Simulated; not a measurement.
## Run report: CuB24N24 (charge +1), geometry relaxation (part 1 of 3)

The run: geometry relaxation of CuB24N24 (defect cell, 49 atoms in the cell, total charge +1). Method and program: DFT PBE+D3(BJ), scalar-relativistic, plane waves, PAW, spin-polarised.

The structure derives from a Materials Project entry. It belongs to a series of runs on one base structure; here: Cu interstitial, charge +1, atoms relaxed at the host's cell, started again with a moment of 2 μB.

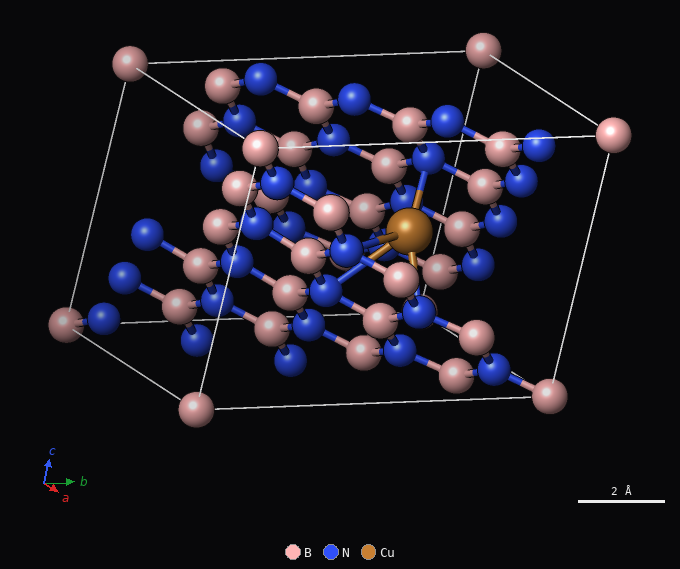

**Figure 1.** The structure as given in the input (ball-and-stick view of the cell of the calculation, seen slightly off an axis). An atom can appear more than once, as a periodic image.

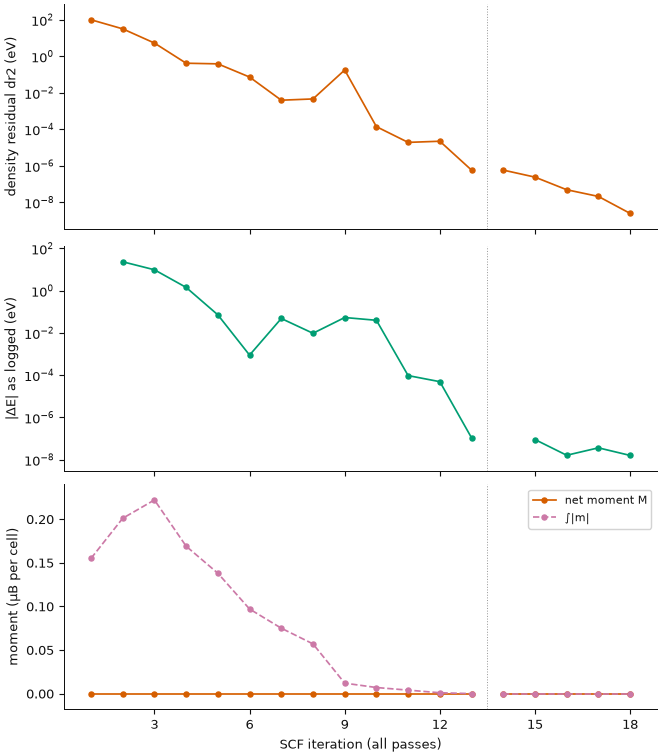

**Figure 2.** Convergence of the self-consistent field: density residual dr2, size of the energy change and magnetic moment against the SCF iteration. The dotted lines part the SCF passes of the relaxation: geometry steps, rejected trials and re-solves on a re-selected basis. The passes take 13 and 5 iterations. The net moment stays at 0.0 μB per cell, and ∫|m| falls to zero.

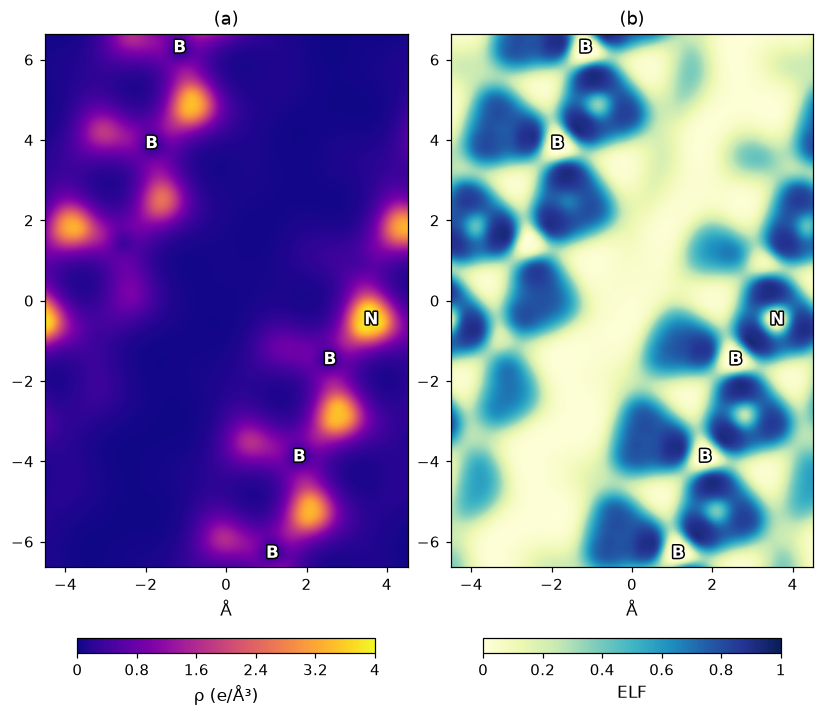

**Figure 3.** (a) valence pseudo-density; (b) ELF on the (11̄0) plane of the calculation cell. The section cuts through B and N sites. B–N (1.43 Å): ρ at the midpoint is about 1.9 e/Å³; the ELF peaks at about 0.95 between the atoms, which marks a shared but strongly polarised pair. Away from the nuclei the density in this plane falls to 0.02 e/Å³ at its lowest. In a PAW calculation such maps are meaningful between the atoms, not at the nuclei.

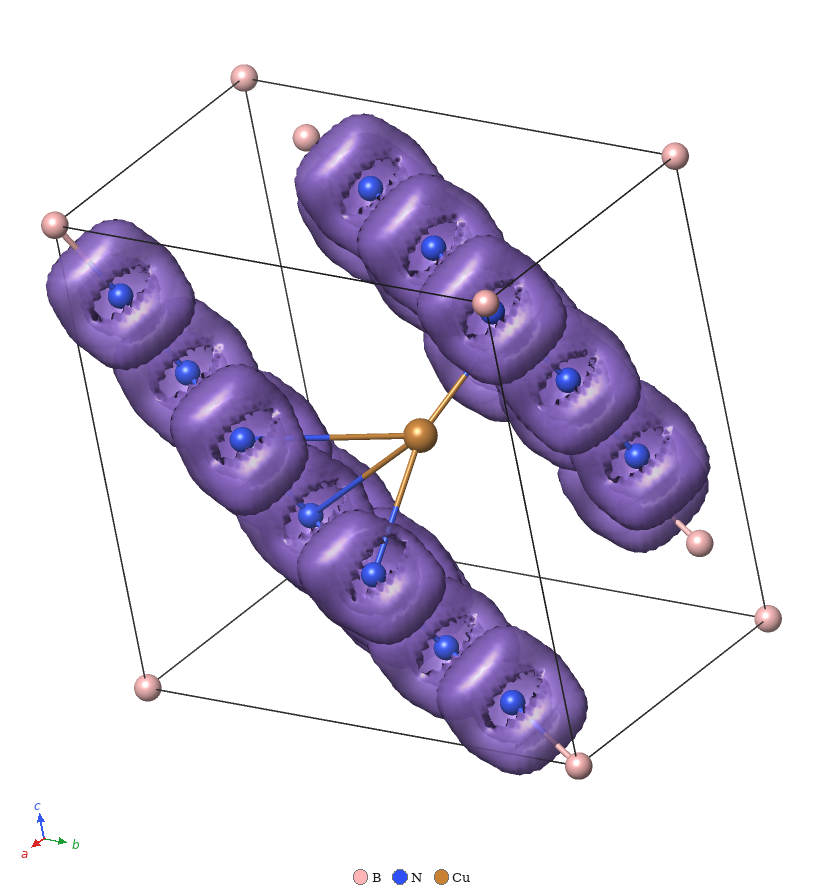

**Figure 4.** Isosurface of the electron localisation function at 0.75 (purple), seen slightly off an axis. Only the valence region is drawn (cores and ρ < 0.01 e/Å³ removed). Sticks mark near contacts. The outline is the calculation cell. Along the contacts the grid gives the following. Cu–N (1.94 Å): the ELF is about 0.25 at the midpoint.

These pictures come from the run below.

## Input file
```yaml
crystal:
  lattice:
    - [6.2652845352, -3.617263713, 3.29488376]
    - [2.5061138141, -7.2345274259, -3.2948837601]
    - [7.5183414423, 1.4469054852, -3.29488376]
  atoms:
    - { symbol: B, position: [0.4904016768, 0.1325102298, 0.3790617101] }
    - { symbol: B, position: [0.3181518411, 0.927180046, 0.4237997539] }
    - { symbol: B, position: [0.3283575048, 0.1703665116, 0.1684419819] }
    - { symbol: B, position: [0.6604218349, 0.0888175483, 0.5858484287] }
    - { symbol: B, position: [0.164281311, 0.9605704956, 0.2083548454] }
    - { symbol: B, position: [0.4741349189, 0.8963896037, 0.6383937714] }
    - { symbol: B, position: [1.0098684556, 0.7468374497, 0.2416213316] }
    - { symbol: B, position: [0.3125388753, 0.6773643437, 0.6757923994] }
    - { symbol: B, position: [0.8603494359, 0.5245189339, 0.2692532256] }
    - { symbol: B, position: [0.6751141115, 0.3273175047, 0.3255988573] }
    - { symbol: B, position: [0.8329405487, 0.0424152338, 0.790972603] }
    - { symbol: B, position: [0.6516877942, 0.8441813338, 0.8420705032] }
    - { symbol: B, position: [0.1690254639, 0.7076899928, 0.4552455856] }
    - { symbol: B, position: [0.4807959459, 0.6361195261, 0.8896391499] }
    - { symbol: B, position: [1.0314611055, 0.4818963524, 0.4832456018] }
    - { symbol: B, position: [0.324019, 0.4224846327, 0.9215378628] }
    - { symbol: B, position: [0.855069176, 0.2761681823, 0.5275882267] }
    - { symbol: B, position: [0.9986077262, 0.0015425489, -0.0002663785] }
    - { symbol: B, position: [0.837355783, 0.7900332541, 0.0372826038] }
    - { symbol: B, position: [0.6685017589, 0.5824768192, 0.0806193302] }
    - { symbol: B, position: [0.1700545194, 0.4561470989, 0.7057576875] }
    - { symbol: B, position: [0.4958258444, 0.3779214798, 0.1268146109] }
    - { symbol: B, position: [1.0089505689, 0.2441114345, 0.7449732861] }
    - { symbol: B, position: [0.1647117453, 0.2099099931, 0.9584871277] }
    - { symbol: "N", position: [0.5966106589, 0.6905347695, 0.9388003589] }
    - { symbol: "N", position: [0.4314934149, 0.4804580051, 0.9794878556] }
    - { symbol: "N", position: [0.4189233298, 0.7385595903, 0.7368581023] }
    - { symbol: "N", position: [0.7918206837, 0.6308959671, 0.1272759113] }
    - { symbol: "N", position: [0.2676006749, 0.5202268832, 0.7691050725] }
    - { symbol: "N", position: [0.6139434715, 0.4293962425, 0.1773234839] }
    - { symbol: "N", position: [0.1134225461, 0.3044475694, 0.8029696113] }
    - { symbol: "N", position: [0.4385355984, 0.2266427788, 0.2244486624] }
    - { symbol: "N", position: [0.9450585229, 0.0972345642, 0.8457736034] }
    - { symbol: "N", position: [0.7717624718, 0.8934014931, 0.8915032176] }
    - { symbol: "N", position: [0.9665611981, 0.5834134313, 0.3322969464] }
    - { symbol: "N", position: [0.8017227333, 0.3735863987, 0.3722516875] }
    - { symbol: "N", position: [0.2724970664, 0.2677627048, 0.0159461914] }
    - { symbol: "N", position: [0.6086747969, 0.182693751, 0.430718274] }
    - { symbol: "N", position: [0.1083650766, 0.0576454223, 0.056024985] }
    - { symbol: "N", position: [0.4218804423, 0.9879584073, 0.4836564626] }
    - { symbol: "N", position: [0.9473188322, 0.8457330108, 0.0941789741] }
    - { symbol: "N", position: [0.1269287717, 0.547136116, 0.5457376088] }
    - { symbol: "N", position: [0.9675397466, 0.3328289393, 0.5822375472] }
    - { symbol: "N", position: [0.7828166431, 0.13612502, 0.6346994438] }
    - { symbol: "N", position: [0.2709314424, 0.0187429215, 0.2667091064] }
    - { symbol: "N", position: [0.5888218886, 0.9467925724, 0.6937658246] }
    - { symbol: "N", position: [0.1133457095, 0.8044996319, 0.3027772975] }
    - { symbol: "N", position: [0.2640677737, 0.7730250226, 0.5203774187] }
    - { symbol: Cu, position: [0.6912522267, 0.6180865709, 0.5514905797], spin: 2.0 }
  host:
    lattice:
      - [1.253056907, 0.7234527426, 3.2948837601]
      - [-1.253056907, 0.7234527426, 3.2948837601]
      - [0.0, -1.4469054852, 3.29488376]
    atoms:
      - { symbol: B, position: [0.9996975441, 0.9996975441, 0.9996975441] }
      - { symbol: "N", position: [0.3327354559, 0.3327354559, 0.3327354559] }
total_charge: 1
basis:
  ecutwfc: 420
  xc_grid: 2
kpoints:
  mp_grid: { grid: [2, 2, 2], shift: [0.5, 0.5, 0.5] }
hamiltonian:
  xc: pbe
  dispersion: d3bj
scf:
  occupations: { method: gaussian, width: 0.01 }
output:
  forces: true
  stress: false
  eigenvalues: true
  populations: true
  charged_corrections:
    defect_position: [0.66666667, 0.66145833, 0.50520833]
    epsilon: [[6.5997, 0.0, 0.0], [0.0, 6.5997, 0.0], [0.0, 0.0, 3.0904]]
  write_density: true
  write_potential: true
  elf: true
  volumetric_format: npy
magnetization:
  spin_polarized: true
relax:
  adjacent_minimum: "off"
  f_tol: 0.025
  max_steps: 45
```

Run as:
```bash
dft run input.yaml --threads 4 --pin off --max-ram 10240MiB --backend cpu --events-out ev --progress --plain --runs-dir out
```

## Log
```
Engine: dft, x86_64-unknown-linux-gnu
Pseudopotentials: kind: paw
Pseudopotential: B, paw, valence charge 3, recommended cutoff 420 eV (normal), B.paw
Pseudopotential: N, paw, valence charge 5, recommended cutoff 420 eV (normal), N.paw
Pseudopotential: Cu, paw, valence charge 19, recommended cutoff 420 eV (normal), Cu.paw
Functional definition: PBE
  parameter kappa = 0.804
  parameter beta = 0.06672455060314922
  exchange = pbe_x(kappa = kappa, mu = beta*pi^2/3)
  correlation = pbe_c(beta = beta)
Crystal: 49 atoms, lattice volume = 430.114 Å³
Basis set: ecut = 420 eV, 8403 PW (Γ), exchange–correlation on 108×120×120 points (8 copies of the dense FFT grid, shifted against one another)
Bands: 155, of which v1, the nominal top of the filled ones, is band 105 counted from 1 (104 counted from 0)
Symmetry: 1 space group operations
Space group: P1 (ITA 1), of the structure as read, at distance tolerance 7.5e-5 Å
Magnetic group: BNS 1.1 (UNI 1), of the structure as read, at distance tolerance 7.5e-5 Å
k-points: 4 of 8 (time reversal used)
Non-local potential: B, projectors of the file, l = 0: 2, l = 1: 2, l = 2: 1
Non-local potential: N, projectors of the file, l = 0: 2, l = 1: 2, l = 2: 1
Non-local potential: Cu, projectors of the file, l = 0: 3, l = 1: 2, l = 2: 3, l = 3: 1
PAW form: soft (Blöchl's): semilocal exchange-correlation on the pseudo side does not see the compensation charge
PAW one-centre angular grid: B, 110 points (default); XC on 64 Gauss nodes
PAW one-centre angular grid: N, 110 points (default); XC on 64 Gauss nodes
PAW one-centre angular grid: Cu, 590 points (default); XC on 64 Gauss nodes
Initial density: superposition of atomic densities (chi_scale 0.1, normalization cell, long waves kept (reshape's long-wave potential 0.39 eV rms))
Starting moments: Σ|m| = 2 μB on 1 of 49 sites
Initial wavefunctions: pseudopotential atomic-orbital guess
Functional: x = pbe(κ = 0.804, μ = 0.2195149727645171), c = pbe(β = 0.06672455060314922)
SCF iter   1: F=—  HF=-19689.314542 eV  |F-HF|=—  |Δ(HF+E_count)|=         —  Δρ=1.05e-1 (↑7.45e-2 ↓1.05e-1)  dr2=1.01e2  dr2_m=8.27e0  M=0.000 μB ∫|m|=0.155 μB  β_m=0.30  ethr=3.10e-3  ⟨swp⟩=6.0  Hψ=5641  notcnv=0  defer=205
preconditioner: auto → Resta (q_TF=auto, 2.421 Å⁻¹)  ε∞=3.3  [insulator: Δε(μ)=4.153 eV  Ē_g=16.743 eV  σ=0.010 eV  W_gap=1.00  n_scr=96 (ndim 8)  ℏωp=25.4 eV  f_vac=0.000  D(μ)=0.00/eV (n_scr^D=0)  ε∞_Penn≈3.3]
spin=Collinear: Resta preconditioning applied to the charge; magnetization (m = ρ↑ − ρ↓) channel mixes plain (no charge-response kernel on spin).
SCF iter   2: F=—  HF=-19665.942984 eV  |F-HF|=—  |Δ(HF+E_count)|=    2.34e1  Δρ=5.64e-2 (↑4.92e-2 ↓5.64e-2)  dr2=3.20e1  dr2_m=3.86e0  M=0.000 μB ∫|m|=0.201 μB  β_m=0.30  ethr=3.10e-3  ⟨swp⟩=3.0  Hψ=2367  notcnv=0  defer=350
SCF iter   3: F=—  HF=-19656.161356 eV  |F-HF|=—  |Δ(HF+E_count)|=    9.78e0  Δρ=3.19e-2 (↑3.19e-2 ↓2.79e-2)  dr2=5.34e0  dr2_m=1.92e0  M=0.000 μB ∫|m|=0.222 μB  β_m=0.30  ethr=3.10e-3  ⟨swp⟩=3.5  Hψ=2112  notcnv=0  defer=351
SCF iter   4: F=—  HF=-19654.730539 eV  |F-HF|=—  |Δ(HF+E_count)|=    1.43e0  Δρ=1.83e-2 (↑1.60e-2 ↓1.83e-2)  dr2=4.19e-1  dr2_m=1.03e0  M=0.000 μB ∫|m|=0.169 μB  β_m=0.30  ethr=2.54e-3  ⟨swp⟩=2.8  Hψ=1743  notcnv=0  defer=351
SCF iter   5: F=—  HF=-19654.802305 eV  |F-HF|=—  |Δ(HF+E_count)|=   7.18e-2  Δρ=1.69e-2 (↑1.69e-2 ↓6.84e-3)  dr2=3.87e-1  dr2_m=5.23e-1  M=0.000 μB ∫|m|=0.138 μB  β_m=0.30  ethr=2.00e-4  ⟨swp⟩=2.9  Hψ=2127  notcnv=0  defer=352
SCF iter   6: F=—  HF=-19654.801412 eV  |F-HF|=—  |Δ(HF+E_count)|=   8.93e-4  Δρ=1.01e-2 (↑1.01e-2 ↓7.87e-3)  dr2=7.33e-2  dr2_m=2.99e-1  M=0.000 μB ∫|m|=0.097 μB  β_m=0.30  ethr=1.84e-4  ⟨swp⟩=2.5  Hψ=1625  notcnv=0  defer=352
SCF iter   7: F=—  HF=-19654.849680 eV  |F-HF|=—  |Δ(HF+E_count)|=   4.83e-2  Δρ=6.66e-3 (↑6.66e-3 ↓6.23e-3)  dr2=3.95e-3  dr2_m=1.63e-1  M=0.000 μB ∫|m|=0.075 μB  β_m=0.30  ethr=3.49e-5  ⟨swp⟩=3.2  Hψ=2160  notcnv=0  defer=352
Mixer restart at iter 7: flushing history
spin-set hold released at iteration 7 (site moments contracting): the magnetisation degrees of freedom join the quasi-Newton model from the next iteration; the mixer history was flushed
SCF iter   8: F=—  HF=-19654.859321 eV  |F-HF|=—  |Δ(HF+E_count)|=   9.64e-3  Δρ=5.29e-3 (↑4.30e-3 ↓5.29e-3)  dr2=4.63e-3  dr2_m=8.99e-2  M=0.000 μB ∫|m|=0.057 μB  β_m=0.65  ethr=1.88e-6  ⟨swp⟩=2.0  Hψ=1908  notcnv=0  defer=352
SCF iter   9: F=—  HF=-19654.913022 eV  |F-HF|=—  |Δ(HF+E_count)|=   5.37e-2  Δρ=4.51e-3 (↑4.51e-3 ↓3.66e-3)  dr2=1.78e-1  dr2_m=7.02e-4  M=0.000 μB ∫|m|=0.012 μB  β_m=0.45  ethr=1.88e-6  ⟨swp⟩=4.6  Hψ=2088  notcnv=0  defer=352
SCF iter  10: F=—  HF=-19654.873351 eV  |F-HF|=—  |Δ(HF+E_count)|=   3.97e-2  Δρ=1.29e-4 (↑1.29e-4 ↓1.17e-4)  dr2=1.40e-4  dr2_m=3.18e-5  M=0.000 μB ∫|m|=0.007 μB  β_m=0.68  ethr=1.88e-6  ⟨swp⟩=3.2  Hψ=2472  notcnv=0  defer=352
SCF iter  11: F=—  HF=-19654.873447 eV  |F-HF|=—  |Δ(HF+E_count)|=   9.58e-5  Δρ=6.38e-5 (↑6.38e-5 ↓4.30e-5)  dr2=1.93e-5  dr2_m=7.76e-6  M=0.000 μB ∫|m|=0.004 μB  β_m=0.84  ethr=6.67e-8  ⟨swp⟩=2.0  Hψ=1581  notcnv=0  defer=352
SCF iter  12: F=—  HF=-19654.873496 eV  |F-HF|=—  |Δ(HF+E_count)|=   4.93e-5  Δρ=5.60e-5 (↑5.60e-5 ↓3.33e-5)  dr2=2.23e-5  dr2_m=7.64e-7  M=0.000 μB ∫|m|=0.001 μB  β_m=0.92  ethr=7.44e-9  ⟨swp⟩=24.6  Hψ=13952  notcnv=0
SCF iter  13: F=-19654.873496 eV  HF=-19654.873496 eV  |F-HF|=4.89e-7  |Δ(HF+E_count)|=   1.08e-7  Δρ=6.19e-6 (↑6.16e-6 ↓6.19e-6)  dr2=5.83e-7  dr2_m=7.92e-9  M=0.000 μB ∫|m|=0.000 μB  ethr=7.44e-9  ⟨swp⟩=9.4  Hψ=8371  notcnv=0
WARN: the starting moments were not kept: the SCF closed with an absolute magnetisation of 1.6e-4 μB, where they sum to 2 μB in size (1 site). That is at most 0.1 of that sum. Measured as dr2_m measures the in/out step, that magnetisation stands 3.4e-9 eV from none, at or under the dr2_threshold of 1.6e-5 eV: it is no larger than a step whose dr2_m would equal this threshold. The system may hold no moment; this SCF shows only that its start led to no more than that. To try another start: raise the starting moments (crystal.atoms[].spin, magnetization.per_species, magnetization.initial_magnetization, or on a non-collinear deck that types none of these the spinor_matrix: blocks that start its atoms; where the total moment is fixed, keep their sum and leave initial_magnetization as it is; typed ones take the place of any that the run laid by itself, positive ones on a crystal's lanthanoids without a Hubbard term where scf.initial_density.shell_occupations: [] is typed) or, if the notice of its spin-set hold's release reads "site moments contracting" or "site moments show no strong build", lengthen the hold (scf.mixing.spin_hold: { on: { confirm: 4 } }). Each may lead to a state that holds a moment. A second SCF, from the converged charge density, with the starting moments and any scf.initial_density.shell_occupations laid on it anew, would have followed, and was not run: the deck does not ask for one (magnetization.retry_lost_moments is false, the default). To let it run, set magnetization.retry_lost_moments: true and run the deck again, where that key's refused combinations let it; where memory then withholds it, that run's warning says so.
SCF 1 converged in 13 iterations: F = -19654.873496 eV  dr2 = 5.83e-7
  greatest PAW one-centre occupation: 1.000 electrons in one spin orbital (limit 2), on the Cu atom at site 48 (counted from 0), in its partial waves of l = 0
relax step   1: F+E_penalty+E_count = -19654.87349579 eV  Δ(F+E_penalty+E_count) = +0.000e0 eV  max|allowed force component| = 4.249e-3 eV/Å  Δτ_max = 0.0000 Å  (13 SCF iters, dr2 threshold 1.56e-5 eV, accepted)
Initial density: handed on by an earlier stage of this run
Starting moments: Σ|m| = 2 μB on 1 of 49 sites; this step starts from the density that it was given
Initial wavefunctions: those handed on with the density
iter 1 solved again at ethr=2.78e-10 eV; its pass at ethr=3.10e-3 eV (dr2=5.85e-7 eV) is discarded
```

Time and hardware: a run of the PBE+D3(BJ) relaxation behind this (49 atoms in its input) took 89 s (wall time) on 4 threads of Arm Neoverse V1, with a peak memory of 1.7 GiB. The machine was shared with other jobs. The program was a development build.
